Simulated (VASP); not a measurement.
# Which native defect does PbO2 form most easily?, part 2 of 5

Wanted: a map of the native defects of PbO2, all in one supercell and at one level. The start is a computed cell from the Materials Project.

VASP 6.6.1, plane waves and PAW; the level of theory is named at each step.

So far. Step 2 (The host at zero pressure): The run ended after 7 ionic steps, 0.096 eV below its first step, once forces and stress met EDIFFG = -0.02. The relaxed cell has a = 5.092, c = 3.451 Å (conventional setting).

### 3. Relax the host again, on a new basis

Level of this step: PBE; plane waves and PAW (Pb, O) (VASP).

The volume changed by more than 5 %, so the plane waves of the start no longer fit; a second relaxation removes that error.

Input file INCAR:

```
SYSTEM = PbO2
PREC = Accurate
ENCUT = 520
EDIFF = 1E-06
NELM = 120
ISMEAR = 0
SIGMA = 0.05
LREAL = .FALSE.
ALGO = Normal
GGA = PE
NBANDS = 22
LORBIT = 11
LWAVE = .FALSE.
LCHARG = .FALSE.
KPAR = 8
LASPH = .TRUE.
IBRION = 2
NSW = 30
ISIF = 3
EDIFFG = -0.02
POTIM = 0.4
```

Input file POSCAR:

```
PbO2
1.0
    5.0922722699      0.0000000000      0.0000000000
    0.0000000000      5.0922722699      0.0000000000
    0.0000000000      0.0000000000      3.4513521104
Pb O
2 4
Direct
    0.5000000000      0.5000000000      0.5000000000
    0.0000000000      0.0000000000      0.0000000000
    0.6920041650      0.6920041650      0.0000000000
    0.8079958350      0.1920041650      0.5000000000
    0.1920041650      0.8079958350      0.5000000000
    0.3079958350      0.3079958350      0.0000000000
```

Input file KPOINTS:

```
Automatic mesh
0
Gamma
4 4 6
0 0 0
```

Potentials, in the order of the species: Pb and O (PBE family, release 64).

Command:

```sh
$ mpirun -np 8 vasp_std
```

The log of the run:

```text
[banner, memory and clock lines left out]
running    8 mpi-ranks, on    1 nodes
 distrk:  each k-point on    1 cores,    8 groups
 distr:  one band on    1 cores,    1 groups

 POSCAR found type information on POSCAR PbO
 POSCAR found :  2 types and       6 ions
 [... a notice as in an earlier step ...]

 LDA part: xc-table for (Slater+PW92), standard interpolation
 POSCAR, INCAR and KPOINTS ok, starting setup
 FFT: planning ... GRIDC
 FFT: planning ... GRID_SOFT
 FFT: planning ... GRID
 WAVECAR not read
 entering main loop
       N       E                     dE             d eps       ncg     rms          rms(c)
DAV:   1     0.209473679821E+03    0.20947E+03   -0.15221E+04  1056   0.130E+03
DAV:   2    -0.217186972343E+02   -0.23119E+03   -0.22156E+03  1410   0.278E+02
DAV:   3    -0.379228612043E+02   -0.16204E+02   -0.16001E+02  1284   0.814E+01
DAV:   4    -0.381217253820E+02   -0.19886E+00   -0.19857E+00  1292   0.995E+00
DAV:   5    -0.381252892196E+02   -0.35638E-02   -0.35629E-02  1272   0.130E+00    0.330E+01
DAV:   6    -0.323689475697E+02    0.57563E+01   -0.24189E+01  1152   0.312E+01    0.160E+01
DAV:   7    -0.322027717264E+02    0.16618E+00   -0.14927E+00  1116   0.823E+00    0.469E+00
DAV:   8    -0.321486881781E+02    0.54084E-01   -0.58355E-02  1296   0.192E+00    0.150E+00
DAV:   9    -0.321422863228E+02    0.64019E-02   -0.20282E-02  1276   0.964E-01    0.556E-01
DAV:  10    -0.321430088894E+02   -0.72257E-03   -0.12349E-03  1296   0.222E-01    0.173E-01
DAV:  11    -0.321430957088E+02   -0.86819E-04   -0.16181E-04  1412   0.864E-02    0.259E-02
DAV:  12    -0.321430918105E+02    0.38983E-05   -0.19211E-05  1308   0.276E-02    0.161E-02
DAV:  13    -0.321430922474E+02   -0.43693E-06   -0.94813E-07   822   0.741E-03
   1 F= -.32143092E+02 E0= -.32143058E+02  d E =-.321431E+02
 curvature:   0.00 expect dE= 0.000E+00 dE for cont linesearch  0.000E+00
 trial: gam= 0.00000 g(F)=  0.395E-04 g(S)=  0.498E-04 ort = 0.000E+00 (trialstep = 0.100E+01)
 search vector abs. value=  0.893E-04
 reached required accuracy - stopping structural energy minimisation
```

Elapsed: 11 s, on 8 MPI ranks of Intel Xeon Platinum 8124M at 3.00GHz (Skylake/Cascade Lake), shared host; peak memory 1.8 GiB; 68 s of CPU time.

From OUTCAR (step 3):

```text
  LATTYP: Found a simple tetragonal cell.
 ALAT       =     5.0922722699
 C/A-ratio  =     0.6777626819

 Found     24 irreducible k-points:

   ENCUT  =  520.0 eV  38.22 Ry    6.18 a.u.   9.47  9.47  6.42*2*pi/ulx,y,z

   NELECT =      32.0000    total number of electrons

 E-fermi :   2.2110

 k-point     1 :       0.0000    0.0000    0.0000
  band No.  band energies     occupation
    ...
     12       1.3035      2.00000
     13       1.4546      2.00000
     14       1.4546      2.00000
     15       1.6382      2.00000
     16       1.6382      2.00000
     17       2.2850      0.03633
     18       5.9509      0.00000
     19       7.8495      0.00000
     20       7.8495      0.00000
     21      11.6442      0.00000
    ...

 k-point     2 :       0.2500    0.0000    0.0000
  band No.  band energies     occupation
    ...
     12       1.1262      2.00000
     13       1.4436      2.00000
     14       1.4492      2.00000
     15       1.6905      2.00000
     16       2.0704      1.99993
     17       2.5166      0.00000
     18       5.4652      0.00000
     19       8.0908      0.00000
     20       8.1476      0.00000
     21      11.4207      0.00000
    ...

  Total        0.0567637      0.0567637     -0.0360259      0.0000000      0.0000000      0.0000000
  in kB        1.0161754      1.0161754     -0.6449305      0.0000000      0.0000000      0.0000000
  external PRESSURE =       0.4624734 kB  Pullay stress =       0.0000000 kB

  energy-cutoff  :      520.00
  volume of cell :       89.50
      direct lattice vectors                 reciprocal lattice vectors
     5.092272270  0.000000000  0.000000000     0.196375988  0.000000000  0.000000000
     0.000000000  5.092272270  0.000000000     0.000000000  0.196375988  0.000000000
     0.000000000  0.000000000  3.451352110     0.000000000  0.000000000  0.289741518

 POSITION                                       TOTAL-FORCE (eV/Angst)
 -----------------------------------------------------------------------------------
      2.54614      2.54614      1.72568         0.000000      0.000000      0.000000
      0.00000      0.00000      0.00000         0.000000      0.000000      0.000000
      3.52387      3.52387      0.00000         0.011310      0.011310     -0.000000
      4.11453      0.97774      1.72568        -0.011310      0.011310     -0.000000
      0.97774      4.11453      1.72568         0.011310     -0.011310      0.000000
      1.56840      1.56840      0.00000        -0.011310     -0.011310      0.000000
 -----------------------------------------------------------------------------------
    total drift:                                0.000000      0.000000      0.000000

  FREE ENERGIE OF THE ION-ELECTRON SYSTEM (eV)
  ---------------------------------------------------
  free  energy   TOTEN  =       -32.1430922474 eV

  energy  without entropy=      -32.1430231047  energy(sigma->0) =      -32.14305768

 total charge
# of ion       s       p       d       tot
------------------------------------------
    1        1.393   1.528   0.523   3.445
    2        1.393   1.528   0.523   3.445
    3        1.582   3.353   0.000   4.935
    4        1.582   3.353   0.000   4.935
    5        1.582   3.353   0.000   4.935
    6        1.582   3.353   0.000   4.935
--------------------------------------------------
tot          9.117  16.468   1.046  26.631

[... 6 parts as in an earlier step ...]

[... 6 further parts left out ...]
```

Little changed from the start: no atom moved by 0.005 Å and no cell edge by 0.1 %.

Numbers from this step:

| Property | Result |
| --- | --- |
| electronic cycles | 13 |
| gap on the k-mesh | 0.1576 eV |

The start already met the threshold, so nothing moved.

### 4. The supercell without the defect

System of this step: PbO2. The cell holds 48 atoms: 16 Pb and 32 O. Its edges and angles: a = 7.986 Å, b = 15.972 Å, c = 7.986 Å, α = 100.8°, β = 100.8°, γ = 128.8°. It derives from PbO2.

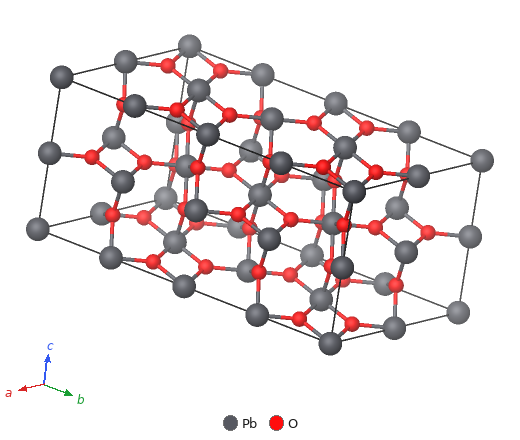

The cell of this step (lead dark grey, oxygen red). Bonds to atoms that aren't drawn are left out. Some periodic images of atoms are drawn too.

The same cell, mesh and cutoff without the defect give the energy to subtract and, in a gapped host, the band edges to count from, so that most errors cancel.

Input file INCAR:

```
SYSTEM = PbO2
PREC = Normal
ENCUT = 400
EDIFF = 1E-05
NELM = 120
ISMEAR = 1
SIGMA = 0.2
LREAL = Auto
ALGO = Fast
GGA = PE
NBANDS = 168
LORBIT = 11
LWAVE = .FALSE.
LCHARG = .FALSE.
KPAR = 4
NCORE = 2
LASPH = .TRUE.
```

Input file POSCAR:

```
PbO2
1.0
   -5.0922722699      5.0922722699      3.4513521104
   10.1845445398    -10.1845445398      6.9027042208
    5.0922722699      5.0922722699     -3.4513521104
Pb O
16 32
Direct
    0.5000000000      0.2500000000      0.5000000000
    0.0000000000      0.5000000000      0.5000000000
    0.0000000000      0.2500000000      0.0000000000
    0.5000000000      0.7500000000      0.5000000000
    0.0000000000      0.0000000000      0.5000000000
    0.5000000000      0.5000000000      0.0000000000
    0.0000000000      0.7500000000      0.0000000000
    0.5000000000      0.0000000000      0.0000000000
    0.0000000000      0.0000000000      0.0000000000
    0.5000000000      0.2500000000      0.0000000000
    0.5000000000      0.0000000000      0.5000000000
    0.0000000000      0.5000000000      0.0000000000
    0.5000000000      0.7500000000      0.0000000000
    0.0000000000      0.2500000000      0.5000000000
    0.5000000000      0.5000000000      0.5000000000
    0.0000000000      0.7500000000      0.5000000000
    0.3460020825      0.1730010412      0.6920041650
    0.8460020825      0.4230010412      0.6920041650
    0.8460020825      0.1730010412      0.1920041650
    0.3460020825      0.6730010412      0.6920041650
    0.8460020825      0.9230010412      0.6920041650
    0.3460020825      0.4230010412      0.1920041650
    0.8460020825      0.6730010412      0.1920041650
    0.3460020825      0.9230010412      0.1920041650
    0.3460020825      0.3269989588      0.5000000000
    0.8460020825      0.5769989588      0.5000000000
    0.8460020825      0.3269989588      0.0000000000
    0.3460020825      0.8269989587      0.5000000000
    0.8460020825      0.0769989588      0.5000000000
    0.3460020825      0.5769989588      0.0000000000
    0.8460020825      0.8269989588      0.0000000000
    0.3460020825      0.0769989588      0.0000000000
    0.6539979175      0.1730010413      0.5000000000
    0.1539979175      0.4230010412      0.5000000000
    0.1539979175      0.1730010413      0.0000000000
    0.6539979175      0.6730010412      0.5000000000
    0.1539979175      0.9230010412      0.5000000000
    0.6539979175      0.4230010412      0.0000000000
    0.1539979175      0.6730010412      0.0000000000
    0.6539979175      0.9230010412      0.0000000000
    0.1539979175      0.0769989587      0.3079958350
    0.6539979175      0.3269989588      0.3079958350
    0.6539979175      0.0769989588      0.8079958350
    0.1539979175      0.5769989588      0.3079958350
    0.6539979175      0.8269989587      0.3079958350
    0.1539979175      0.3269989588      0.8079958350
    0.6539979175      0.5769989588      0.8079958350
    0.1539979175      0.8269989588      0.8079958350
```

Input file KPOINTS:

```
Automatic mesh
0
Gamma
4 4 4
0 0 0
```

Command:

```sh
$ mpirun -np 8 vasp_std
```

The log of the run:

```text
[banner, memory and clock lines left out]
running    8 mpi-ranks, on    1 nodes
 distrk:  each k-point on    2 cores,    4 groups
 distr:  one band on    2 cores,    1 groups

 POSCAR found type information on POSCAR PbO
 POSCAR found :  2 types and      48 ions
 LDA part: xc-table for (Slater+PW92), standard interpolation
 POSCAR, INCAR and KPOINTS ok, starting setup
 FFT: planning ... GRIDC
 FFT: planning ... GRID_SOFT
 FFT: planning ... GRID
 WAVECAR not read
 entering main loop
       N       E                     dE             d eps       ncg     rms          rms(c)
DAV:   1     0.164669087872E+04    0.16467E+04   -0.10420E+05  8072   0.111E+03
DAV:   2    -0.139778650978E+03   -0.17865E+04   -0.17359E+04 10168   0.277E+02
DAV:   3    -0.301368766412E+03   -0.16159E+03   -0.15857E+03  9304   0.911E+01
DAV:   4    -0.304487827774E+03   -0.31191E+01   -0.31005E+01  9488   0.132E+01
DAV:   5    -0.304583919173E+03   -0.96091E-01   -0.95987E-01  9432   0.212E+00    0.927E+01
RMM:   6    -0.257605725667E+03    0.46978E+02   -0.17825E+02  8206   0.266E+01    0.488E+01
RMM:   7    -0.257830146892E+03   -0.22442E+00   -0.17868E+01  9185   0.704E+00    0.114E+01
RMM:   8    -0.257698508685E+03    0.13164E+00   -0.32192E+00  9621   0.319E+00    0.372E+00
RMM:   9    -0.257702291248E+03   -0.37826E-02   -0.70876E-01  9153   0.197E+00    0.849E-01
RMM:  10    -0.257702066803E+03    0.22445E-03   -0.25933E-01 10035   0.839E-01    0.112E+00
RMM:  11    -0.257707565650E+03   -0.54988E-02   -0.48881E-02 10428   0.355E-01    0.763E-01
RMM:  12    -0.257706930566E+03    0.63508E-03   -0.13117E-02  9240   0.244E-01    0.236E-01
RMM:  13    -0.257706796154E+03    0.13441E-03   -0.14636E-03  9644   0.748E-02    0.241E-01
RMM:  14    -0.257706767920E+03    0.28234E-04   -0.76141E-04  9432   0.554E-02    0.241E-02
RMM:  15    -0.257706779027E+03   -0.11107E-04   -0.11957E-04  8893   0.176E-02    0.404E-02
RMM:  16    -0.257706768117E+03    0.10910E-04   -0.38401E-05  7653   0.129E-02    0.117E-02
RMM:  17    -0.257706768915E+03   -0.79773E-06   -0.43331E-06  5732   0.398E-03
   1 F= -.25770677E+03 E0= -.25773028E+03  d E =0.705474E-01
```

The job ended after 5.7 min (8 MPI ranks; peak memory 5.5 GiB; 36 min of CPU time).

OUTCAR, selected parts (step 4):

```text
  LATTYP: Found a base centered monoclinic cell.
 ALAT       =    12.3033439781
 B/A-ratio  =     0.8277867024
 C/A-ratio  =     1.0000000000
 COS(beta)  =    -0.3704616493

 Subroutine GETGRP returns: Found  4 space group operations
 (whereof  2 operations were pure point group operations)

The static configuration has the point symmetry S_2 .
 The point group associated with its full space group is C_2h.

 Found     24 irreducible k-points:

   k-points           NKPTS =     24   k-points in BZ     NKDIM =     24   number of bands    NBANDS=    168

   dimension x,y,z NGX =    40 NGY =   80 NGZ =   40
   dimension x,y,z NGXF=    80 NGYF=  160 NGZF=   80

   ENCUT  =  400.0 eV  29.40 Ry    5.42 a.u.  13.02 26.05 13.02*2*pi/ulx,y,z

   NELECT =     256.0000    total number of electrons

 E-fermi :   2.1579

 k-point     1 :       0.0000    0.0000    0.0000
  band No.  band energies     occupation
    ...
    124       1.8301      2.04251
    125       1.8302      2.04256
    126       1.8304      2.04268
    127       1.9114      2.07090
    128       1.9114      2.07090
    129       2.2737      0.17929
    130       3.9346     -0.00000
    131       3.9346     -0.00000
    132       4.5398     -0.00000
    133       4.5401     -0.00000
    ...

 k-point     2 :       0.2500    0.0000    0.0000
  band No.  band energies     occupation
    ...
    124       1.7488      2.01375
    125       1.8022      2.03052
    126       1.8888      2.06712
    127       2.0336      1.85914
    128       2.1446      1.11216
    129       2.4054     -0.07087
    130       3.0882     -0.00000
    131       4.0105     -0.00000
    132       4.5922     -0.00000
    133       4.5924     -0.00000
    ...

  Total      -20.7331491    -20.6739269    -20.2739727      0.0000000      0.0000000     -0.0971400
  in kB      -46.3952335    -46.2627101    -45.3677197      0.0000000      0.0000000     -0.2173734
  external PRESSURE =     -46.0085544 kB  Pullay stress =       0.0000000 kB

  energy-cutoff  :      400.00
  volume of cell :      715.98
      direct lattice vectors                 reciprocal lattice vectors
    -5.092272270  5.092272270  3.451352110     0.000000000  0.098187994  0.144870759
    10.184544540-10.184544540  6.902704221     0.049093997  0.000000000  0.072435380
     5.092272270  5.092272270 -3.451352110     0.098187994  0.098187994  0.000000000

 POSITION                                       TOTAL-FORCE (eV/Angst)
 -----------------------------------------------------------------------------------
      2.54614      2.54614      1.72568        -0.000000     -0.000000     -0.000000
      7.63841     -2.54614      1.72568        -0.000000     -0.000000     -0.000000
      2.54614     -2.54614      1.72568        -0.000000     -0.000000     -0.000000
      7.63841     -2.54614      5.17703        -0.000000     -0.000000     -0.000000
      2.54614      2.54614     -1.72568        -0.000000     -0.000000     -0.000000
      2.54614     -2.54614      5.17703        -0.000000     -0.000000     -0.000000
      7.63841     -7.63841      5.17703        -0.000000     -0.000000     -0.000000
     -2.54614      2.54614      1.72568        -0.000000     -0.000000     -0.000000
      0.00000      0.00000      0.00000        -0.000000     -0.000000     -0.000000
      0.00000      0.00000      3.45135        -0.000000     -0.000000     -0.000000
      0.00000      5.09227      0.00000        -0.000000     -0.000000     -0.000000
      5.09227     -5.09227      3.45135        -0.000000     -0.000000     -0.000000
      5.09227     -5.09227      6.90270        -0.000000     -0.000000     -0.000000
      5.09227      0.00000      0.00000        -0.000000     -0.000000     -0.000000
      5.09227      0.00000      3.45135        -0.000000     -0.000000     -0.000000
     10.18454     -5.09227      3.45135        -0.000000     -0.000000     -0.000000
      3.52387      3.52387     -0.00000         0.011942      0.012157     -0.000486
      3.52387      3.52387      3.45135         0.011942      0.012157     -0.000486
     -1.56840      3.52387      3.45135         0.011942      0.012157     -0.000486
      8.61615     -1.56840      3.45135         0.011942      0.012157     -0.000486
      8.61615     -1.56840      6.90270         0.011942      0.012157     -0.000486
      3.52387     -1.56840      3.45135         0.011942      0.012157     -0.000486
      3.52387     -1.56840      6.90270         0.011942      0.012157     -0.000486
      8.61615     -6.66067      6.90270         0.011942      0.012157     -0.000486
      4.11453      0.97774      1.72568        -0.011942      0.012157      0.000486
      4.11453      0.97774      5.17703        -0.011942      0.012157      0.000486
     -0.97774      0.97774      5.17703        -0.011942      0.012157      0.000486
      9.20681     -4.11453      5.17703        -0.011942      0.012157      0.000486
     -0.97774      6.07001      1.72568        -0.011942      0.012157      0.000486
      4.11453     -4.11453      5.17703        -0.011942      0.012157      0.000486
      4.11453     -4.11453      8.62838        -0.011942      0.012157      0.000486
     -0.97774      0.97774      1.72568        -0.011942      0.012157      0.000486
      0.97774      4.11453      1.72568         0.011942     -0.012157     -0.000486
      6.07001     -0.97774      1.72568         0.011942     -0.012157     -0.000486
      0.97774     -0.97774      1.72568         0.011942     -0.012157     -0.000486
      6.07001     -0.97774      5.17703         0.011942     -0.012157     -0.000486
     11.16228     -6.07001      5.17703         0.011942     -0.012157     -0.000486
      0.97774     -0.97774      5.17703         0.011942     -0.012157     -0.000486
[...]
-----------------------------------------------------------------------------------
    total drift:                                0.000001     -0.000001      0.000001

  FREE ENERGIE OF THE ION-ELECTRON SYSTEM (eV)
  ---------------------------------------------------
  free  energy   TOTEN  =      -257.7067689148 eV

  energy  without entropy=     -257.7773163534  energy(sigma->0) =     -257.73028473

 total charge
# of ion       s       p       d       tot
------------------------------------------
    1        1.394   1.526   0.523   3.443
    2        1.394   1.526   0.523   3.443
    3        1.394   1.526   0.523   3.443
    4        1.394   1.526   0.523   3.443
    5        1.394   1.526   0.523   3.443
    6        1.394   1.526   0.523   3.443
    7        1.394   1.526   0.523   3.443
    8        1.394   1.526   0.523   3.443
    9        1.394   1.526   0.523   3.443
   10        1.394   1.526   0.523   3.443
   11        1.394   1.526   0.523   3.443
   12        1.394   1.526   0.523   3.443
   13        1.394   1.526   0.523   3.443
   14        1.394   1.526   0.523   3.443
   15        1.394   1.526   0.523   3.443
   16        1.394   1.526   0.523   3.443
   17        1.608   3.366   0.000   4.974
   18        1.608   3.366   0.000   4.974
   19        1.608   3.366   0.000   4.974
   20        1.608   3.366   0.000   4.974
   21        1.608   3.366   0.000   4.974
   22        1.608   3.366   0.000   4.974
   23        1.608   3.366   0.000   4.974
   24        1.608   3.366   0.000   4.974
   25        1.608   3.366   0.000   4.974
   26        1.608   3.366   0.000   4.974
   27        1.608   3.366   0.000   4.974
   28        1.608   3.366   0.000   4.974
   29        1.608   3.366   0.000   4.974
   30        1.608   3.366   0.000   4.974
   31        1.608   3.366   0.000   4.974
   32        1.608   3.366   0.000   4.974
   33        1.608   3.366   0.000   4.974
   34        1.608   3.366   0.000   4.974
   35        1.608   3.366   0.000   4.974
   36        1.608   3.366   0.000   4.974
   37        1.608   3.366   0.000   4.974
[...]
--------------------------------------------------
tot         73.765 132.134   8.365 214.265

[... 7 further parts left out ...]
```

Numbers from this step:

```yaml
electronic_cycles: 17
electrons: 256
free_energy_toten: -257.7068 eV
energy_at_zero_smearing: -257.7303 eV
fermi_energy: 2.158 eV
```

A spacing of under 0.3 eV between levels on this mesh is not given as a gap, since the run was smeared as a metal.

At this cutoff and mesh the cell shows a pressure of -4.6 GPa, where the relaxation had removed it: an error of the smaller basis, which host and defect cells share.

The host is treated as a metal, as its relaxation found a gap under 0.3 eV or none, and only the neutral defect is run.

(Continued in part 3 of 5.)

[Lines on the potential files, build, host, timing and source positions are cut from VASP's logs without a mark.]

[Logs are printed without paths, hosts, clocks, repeated set-up lines and the standing remarks that a program may print on its own settings, such as how far it seeks lower states.]

[Hosts, paths, dates, database ids (printed as entryN), source tags and the programs' standing remarks are cut or masked in the printed files.]

[Runs that stopped without an error message from VASP are left out.]

[In band tables of VASP the shares of atoms and orbitals are scaled to a sum of 1 inside the atoms' spheres.]
